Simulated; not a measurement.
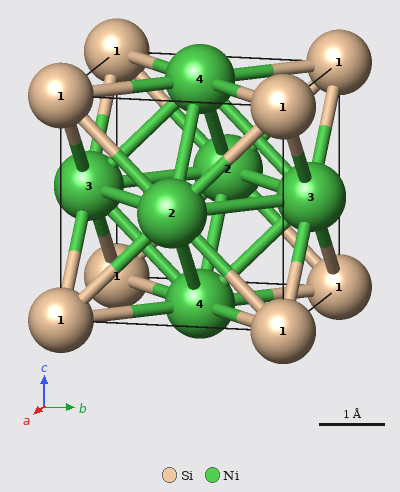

**Figure 1.** The structure as given in the input (ball-and-stick view of the cell of the calculation, seen slightly off an axis; atoms are numbered from 1 in the order of the input). An atom can appear more than once, as a periodic image. Near neighbours in the periodic cell (some may lie outside the picture): Si has 12 Ni at 2.51 Å; Ni has 8 Ni at 2.51 Å and 4 Si at 2.51 Å.

## Ni₃Si: single-point calculation (part 1 of 2)

- system: Ni₃Si (Pm-3m, 4 atoms in the cell)
- method: DFT, PBE, plane waves, PAW, spin-polarised

The structure derives from an entry of the Crystallography Open Database. Figures and captions count atoms from 1; the log counts them from 0 in places.

Input file:
```yaml
crystal:
  lattice:
    - [3.5511006308, 0.0, 0.0]
    - [0.0, 3.5511006308, 0.0]
    - [0.0, 0.0, 3.5511006308]
  atoms:
    - { symbol: Si, position: [0.0, 0.0, 0.0] }
    - { symbol: Ni, position: [0.0, 0.5, 0.5], spin: 0.8 }
    - { symbol: Ni, position: [0.5, 0.0, 0.5], spin: 0.8 }
    - { symbol: Ni, position: [0.5, 0.5, 0.0], spin: -0.8 }
basis:
  ecutwfc: 420
  ecutrho_ratio: 4
kpoints:
  mp_grid: { grid: [8, 8, 8] }
hamiltonian:
  xc: pbe
scf:
  occupations: { method: methfessel_paxton, width: 0.2 }
  algorithm: direct_min
  mixing: { algorithm: msr1, beta: 0.3, ndim: 2 }
output:
  forces: true
  stress: true
  write_density: true
  write_potential: true
  elf: true
  volumetric_format: npy
magnetization:
  spin_polarized: true
```

Machine: 4 threads of Arm Neoverse N1, 24 GiB of memory available, shared host.

Command:
```bash
dft run input.yaml --threads 4 --pin off --max-ram 8192MiB --backend cpu --events-out ev --progress --plain --runs-dir out
```

The program's output:
```
Engine: dft, aarch64-unknown-linux-gnu
Pseudopotentials: kind: paw
Pseudopotential: Si, paw, valence charge 4, recommended cutoff 420 eV (normal), Si.paw
Pseudopotential: Ni, paw, valence charge 18, recommended cutoff 420 eV (normal), Ni.paw
Functional definition: PBE
  parameter kappa = 0.804
  parameter beta = 0.06672455060314922
  exchange = pbe_x(kappa = kappa, mu = beta*pi^2/3)
  correlation = pbe_c(beta = beta)
Crystal: 4 atoms, lattice volume = 44.781 Å³
Basis set: ecut = 420 eV, 895 PW (Γ), exchange–correlation on 48×48×48 points (8 copies of the dense FFT grid, shifted against one another)
Bands: 37, of which v1, the nominal top of the filled ones, is band 29 counted from 1 (28 counted from 0)
Symmetry: 16 space group operations
Space group: P4/mmm (ITA 123), of the structure as read, at distance tolerance 3.6e-5 Å
Magnetic group: BNS 123.339 (UNI 999), of the structure as read, at distance tolerance 3.6e-5 Å
k-points: 75 of 512
Non-local potential: Si, projectors of the file, l = 0: 2, l = 1: 2, l = 2: 2
Non-local potential: Ni, projectors of the file, l = 0: 3, l = 1: 2, l = 2: 3, l = 3: 1
PAW form: soft (Blöchl's): semilocal exchange-correlation on the pseudo side does not see the compensation charge
PAW one-centre angular grid: Si, 110 points (default); XC on 64 Gauss nodes
PAW one-centre angular grid: Ni, 590 points (default); XC on 64 Gauss nodes
Initial density: superposition of atomic densities (chi_scale 0.1, normalization cell)
Starting moments: Σ|m| = 2.4 μB on 3 of 4 sites
Initial wavefunctions: pseudopotential atomic-orbital guess
Functional: x = pbe(κ = 0.804, μ = 0.2195149727645171), c = pbe(β = 0.06672455060314922)
iter 1 solved again at ethr=2.17e-3 eV; its pass at ethr=1.00e-1 eV (dr2=1.26e0 eV) is discarded
SCF iter   1: F=—  HF=-18153.375640 eV  |F-HF|=—  |Δ(HF+E_count)|=         —  Δρ=9.12e-2 (↑9.12e-2 ↓7.65e-2)  dr2=1.13e0  dr2_m=2.46e0  M=0.150 μB ∫|m|=0.474 μB  β_m=0.30  ethr=2.17e-3  ⟨swp⟩=3.3  Hψ=28042  notcnv=0
Mixer restart at iter 1: flushing history
preconditioner: auto → Kerker (q_TF=auto, 2.848 Å⁻¹)  [metal: Δε(μ)=0.002 eV  Ē_g=8.033 eV  σ=0.200 eV  W_gap=0.01  n_scr=18 (ndim 2)  ℏωp=32.4 eV  f_vac=0.000  D(μ)=2.92/eV (n_scr^D=26)]
spin=Collinear: Kerker preconditioning applied to the charge; magnetization (m = ρ↑ − ρ↓) channel mixes plain (no charge-response kernel on spin).
SCF iter   2: F=—  HF=-18153.596229 eV  |F-HF|=—  |Δ(HF+E_count)|=   2.21e-1  Δρ=6.67e-2 (↑5.92e-2 ↓6.67e-2)  dr2=4.92e-1  dr2_m=1.50e0  M=0.099 μB ∫|m|=0.336 μB  β_m=0.53  ethr=1.95e-3  ⟨swp⟩=3.0  Hψ=12003  notcnv=0
SCF iter   3: F=—  HF=-18155.640853 eV  |F-HF|=—  |Δ(HF+E_count)|=    2.04e0  Δρ=4.27e-2 (↑3.44e-2 ↓4.27e-2)  dr2=5.42e-1  dr2_m=5.11e-1  M=0.058 μB ∫|m|=0.194 μB  ethr=8.49e-4  ⟨swp⟩=3.0  Hψ=13218  notcnv=0
Mixer restart at iter 3: flushing history
SCF iter   4: F=—  HF=-18156.846253 eV  |F-HF|=—  |Δ(HF+E_count)|=    1.21e0  Δρ=1.88e-2 (↑1.88e-2 ↓1.71e-2)  dr2=3.13e-1  dr2_m=3.46e-3  M=0.034 μB ∫|m|=0.078 μB  ethr=8.49e-4  ⟨swp⟩=4.1  Hψ=16207  notcnv=0  defer=5
iter 5 solved again at ethr=1.55e-5 eV; its pass at ethr=5.40e-4 eV (dr2=8.98e-3 eV) is discarded
SCF iter   5: F=—  HF=-18156.782832 eV  |F-HF|=—  |Δ(HF+E_count)|=   6.34e-2  Δρ=3.39e-3 (↑3.39e-3 ↓1.70e-3)  dr2=9.60e-3  dr2_m=8.58e-4  M=0.023 μB ∫|m|=0.043 μB  ethr=1.55e-5  ⟨swp⟩=3.3  Hψ=21823  notcnv=0
Mixer restart at iter 5: flushing history
SCF iter   6: F=—  HF=-18156.780729 eV  |F-HF|=—  |Δ(HF+E_count)|=   2.10e-3  Δρ=1.24e-3 (↑1.24e-3 ↓6.66e-4)  dr2=1.52e-4  dr2_m=3.56e-4  M=0.007 μB ∫|m|=0.015 μB  β_m=0.53  ethr=1.55e-5  ⟨swp⟩=2.0  Hψ=9979  notcnv=0
SCF iter   7: F=—  HF=-18156.780743 eV  |F-HF|=—  |Δ(HF+E_count)|=   1.45e-5  Δρ=1.01e-3 (↑3.11e-4 ↓1.01e-3)  dr2=1.43e-4  dr2_m=1.65e-4  M=0.005 μB ∫|m|=0.010 μB  ethr=2.61e-7  ⟨swp⟩=3.6  Hψ=13794  notcnv=0
Mixer restart at iter 7: flushing history
SCF iter   8: F=—  HF=-18156.780720 eV  |F-HF|=—  |Δ(HF+E_count)|=   2.29e-5  Δρ=3.91e-4 (↑3.91e-4 ↓1.63e-4)  dr2=6.22e-5  dr2_m=6.50e-6  M=0.004 μB ∫|m|=0.006 μB  ethr=2.47e-7  ⟨swp⟩=3.6  Hψ=13872  notcnv=0
SCF iter   9: F=—  HF=-18156.780698 eV  |F-HF|=—  |Δ(HF+E_count)|=   2.19e-5  Δρ=9.93e-5 (↑9.93e-5 ↓9.93e-5)  dr2=4.09e-6  dr2_m=3.29e-6  M=0.003 μB ∫|m|=0.005 μB  ethr=1.07e-7  ⟨swp⟩=2.2  Hψ=10010  notcnv=0
SCF iter  10: F=—  HF=-18156.780699 eV  |F-HF|=—  |Δ(HF+E_count)|=   7.39e-7  Δρ=2.56e-5 (↑2.56e-5 ↓2.50e-5)  dr2=3.60e-8  dr2_m=2.55e-7  M=0.001 μB ∫|m|=0.002 μB  ethr=7.06e-9  ⟨swp⟩=3.0  Hψ=10882  notcnv=0
SCF iter  11: F=—  HF=-18156.780699 eV  |F-HF|=—  |Δ(HF+E_count)|=   1.19e-7  Δρ=1.29e-5 (↑1.29e-5 ↓6.94e-6)  dr2=4.11e-8  dr2_m=3.66e-8  M=0.000 μB ∫|m|=0.001 μB  ethr=6.20e-11  ⟨swp⟩=4.1  Hψ=16197  notcnv=0
Mixer restart at iter 11: flushing history
SCF iter  12: F=—  HF=-18156.757563 eV  |F-HF|=—  |Δ(HF+E_count)|=         —  Δρ=2.53e-4 (↑2.49e-4 ↓2.53e-4)  dr2=8.92e-5  dr2_m=2.14e-9  M=0.000 μB ∫|m|=0.000 μB  β_m=0.53  ethr=6.20e-11  ⟨swp⟩=3.1  Hψ=10995  notcnv=0
Mixer restart at iter 12: flushing history
iteration 12: the input's own smearing fills from here on; a Gaussian of 0.2 eV has filled iterations ahead of it
SCF iter  13: F=—  HF=-18156.757557 eV  |F-HF|=—  |Δ(HF+E_count)|=   6.70e-6  S|Δr|=    0.00e0  Δρ=1.94e-4 (↑1.94e-4 ↓1.90e-4)  dr2=2.83e-5  dr2_m=1.71e-9  M=0.000 μB ∫|m|=0.000 μB  β_m=0.44  ethr=6.20e-11  ⟨swp⟩=5.9  Hψ=21842  notcnv=0
SCF iter  14: F=—  HF=-18156.757550 eV  |F-HF|=—  |Δ(HF+E_count)|=   6.58e-6  S|Δr|=    0.00e0  Δρ=6.71e-5 (↑6.44e-5 ↓6.71e-5)  dr2=8.64e-6  dr2_m=1.54e-9  M=0.000 μB ∫|m|=0.000 μB  β_m=0.51  ethr=6.20e-11  ⟨swp⟩=5.3  Hψ=21103  notcnv=0
SCF iter  15: F=—  HF=-18156.757549 eV  |F-HF|=—  |Δ(HF+E_count)|=   1.36e-6  S|Δr|=    0.00e0  Δρ=3.07e-5 (↑2.96e-5 ↓3.07e-5)  dr2=2.21e-6  dr2_m=1.25e-9  M=0.000 μB ∫|m|=0.000 μB  β_m=0.75  ethr=6.20e-11  ⟨swp⟩=4.7  Hψ=15562  notcnv=0
SCF iter  16: F=—  HF=-18156.757548 eV  |F-HF|=—  |Δ(HF+E_count)|=   3.79e-7  S|Δr|=    0.00e0  Δρ=2.25e-5 (↑2.03e-5 ↓2.25e-5)  dr2=8.10e-7  dr2_m=7.78e-10  M=0.000 μB ∫|m|=0.000 μB  β_m=0.67  ethr=6.20e-11  ⟨swp⟩=4.1  Hψ=16928  notcnv=0
SCF iter  17: F=—  HF=-18156.757549 eV  |F-HF|=—  |Δ(HF+E_count)|=   2.90e-7  S|Δr|=    0.00e0  Δρ=6.23e-5 (↑6.23e-5 ↓6.09e-5)  dr2=4.55e-6  dr2_m=5.70e-10  M=0.000 μB ∫|m|=0.000 μB  β_m=0.45  ethr=6.20e-11  ⟨swp⟩=5.0  Hψ=17830  notcnv=0  recentre
SCF iter  18: F=—  HF=-18156.757548 eV  |F-HF|=—  |Δ(HF+E_count)|=   3.94e-7  S|Δr|=    0.00e0  Δρ=2.12e-5 (↑2.12e-5 ↓2.06e-5)  dr2=6.03e-7  dr2_m=5.96e-10  M=0.000 μB ∫|m|=0.000 μB  β_m=0.35  ethr=6.20e-11  ⟨swp⟩=4.7  Hψ=16850  notcnv=0
SCF iter  19: F=—  HF=-18156.757548 eV  |F-HF|=—  |Δ(HF+E_count)|=   4.39e-8  S|Δr|=    0.00e0  Δρ=3.19e-5 (↑3.19e-5 ↓3.16e-5)  dr2=1.39e-6  dr2_m=5.47e-10  M=0.000 μB ∫|m|=0.000 μB  β_m=0.25  ethr=6.20e-11  ⟨swp⟩=4.2  Hψ=15845  notcnv=0  recentre
iter 20 did not close the SCF: its close was put off for a magnetic moment that had not settled (scf_convergence_deferred on its scf_iter line)
SCF iter  20: F=-18156.757548 eV  HF=-18156.757548 eV  |F-HF|=3.13e-8  |Δ(HF+E_count)|=   8.44e-8  S|Δr|=    0.00e0  Δρ=5.25e-6 (↑5.25e-6 ↓4.23e-6)  dr2=4.86e-8  dr2_m=5.24e-10  M=0.000 μB ∫|m|=0.000 μB  β_m=0.53  ethr=6.20e-11  ⟨swp⟩=4.0  Hψ=14198  notcnv=0
iter 21 did not close the SCF: its close was put off for a magnetic moment that had not settled (scf_convergence_deferred on its scf_iter line)
SCF iter  21: F=-18156.757548 eV  HF=-18156.757548 eV  |F-HF|=4.87e-8  |Δ(HF+E_count)|=   6.43e-9  S|Δr|=    0.00e0  Δρ=6.14e-6 (↑6.14e-6 ↓5.68e-6)  dr2=5.58e-8  dr2_m=4.06e-10  M=0.000 μB ∫|m|=0.000 μB  β_m=0.64  ethr=6.20e-11  ⟨swp⟩=2.0  Hψ=9986  notcnv=0
SCF iter  22: F=—  HF=-18156.757548 eV  |F-HF|=—  |Δ(HF+E_count)|=   2.25e-8  S|Δr|=    0.00e0  Δρ=1.86e-5 (↑1.86e-5 ↓1.85e-5)  dr2=4.72e-7  dr2_m=3.33e-10  M=0.000 μB ∫|m|=0.000 μB  β_m=0.42  ethr=6.20e-11  ⟨swp⟩=3.6  Hψ=12929  notcnv=0  recentre
iter 23 did not close the SCF: its close was put off for a magnetic moment that had not settled (scf_convergence_deferred on its scf_iter line)
SCF iter  23: F=-18156.757548 eV  HF=-18156.757548 eV  |F-HF|=1.30e-8  |Δ(HF+E_count)|=   2.78e-8  S|Δr|=    0.00e0  Δρ=3.20e-6 (↑3.20e-6 ↓2.85e-6)  dr2=1.63e-8  dr2_m=3.35e-10  M=0.000 μB ∫|m|=0.000 μB  β_m=0.55  ethr=6.20e-11  ⟨swp⟩=3.5  Hψ=12300  notcnv=0
iter 24 did not close the SCF: its close was put off for a magnetic moment that had not settled (scf_convergence_deferred on its scf_iter line)
SCF iter  24: F=-18156.757548 eV  HF=-18156.757548 eV  |F-HF|=2.72e-8  |Δ(HF+E_count)|=   1.55e-9  S|Δr|=    0.00e0  Δρ=4.54e-6 (↑4.54e-6 ↓4.40e-6)  dr2=2.70e-8  dr2_m=1.90e-10  M=0.000 μB ∫|m|=0.000 μB  β_m=0.38  ethr=2.81e-11  ⟨swp⟩=2.2  Hψ=10021  notcnv=0
iter 25 did not close the SCF: its close was put off for a magnetic moment that had not settled (scf_convergence_deferred on its scf_iter line)
SCF iter  25: F=-18156.757548 eV  HF=-18156.757548 eV  |F-HF|=6.78e-8  |Δ(HF+E_count)|=   2.86e-9  S|Δr|=    0.00e0  Δρ=7.08e-6 (↑7.08e-6 ↓7.06e-6)  dr2=6.84e-8  dr2_m=2.16e-10  M=0.000 μB ∫|m|=0.000 μB  β_m=0.26  ethr=2.81e-11  ⟨swp⟩=3.1  Hψ=11867  notcnv=0  recentre
iter 26 did not close the SCF: its close was put off for a magnetic moment that had not settled (scf_convergence_deferred on its scf_iter line)
SCF iter  26: F=-18156.757548 eV  HF=-18156.757548 eV  |F-HF|=7.60e-10  |Δ(HF+E_count)|=   4.48e-9  S|Δr|=    0.00e0  Δρ=1.01e-6 (↑1.01e-6 ↓8.51e-7)  dr2=1.13e-9  dr2_m=1.83e-10  M=0.000 μB ∫|m|=0.000 μB  β_m=0.63  ethr=2.81e-11  ⟨swp⟩=2.9  Hψ=10268  notcnv=0
iter 27 did not close the SCF: its close was put off for a magnetic moment that had not settled (scf_convergence_deferred on its scf_iter line)
SCF iter  27: F=-18156.757548 eV  HF=-18156.757548 eV  |F-HF|=2.58e-10  |Δ(HF+E_count)|=  1.02e-10  S|Δr|=    0.00e0  Δρ=7.32e-7 (↑6.51e-7 ↓7.32e-7)  dr2=4.06e-10  dr2_m=1.45e-10  M=0.000 μB ∫|m|=0.000 μB  β_m=0.82  ethr=1.94e-12  ⟨swp⟩=3.0  Hψ=10991  notcnv=0
iter 28 did not close the SCF: its close was put off for a magnetic moment that had not settled (scf_convergence_deferred on its scf_iter line)
```

Cost: the run behind this (4 atoms in its input) needed 54 s (wall time) on 4 threads of Arm Neoverse N1. The machine was shared with other jobs. The program was a development build.
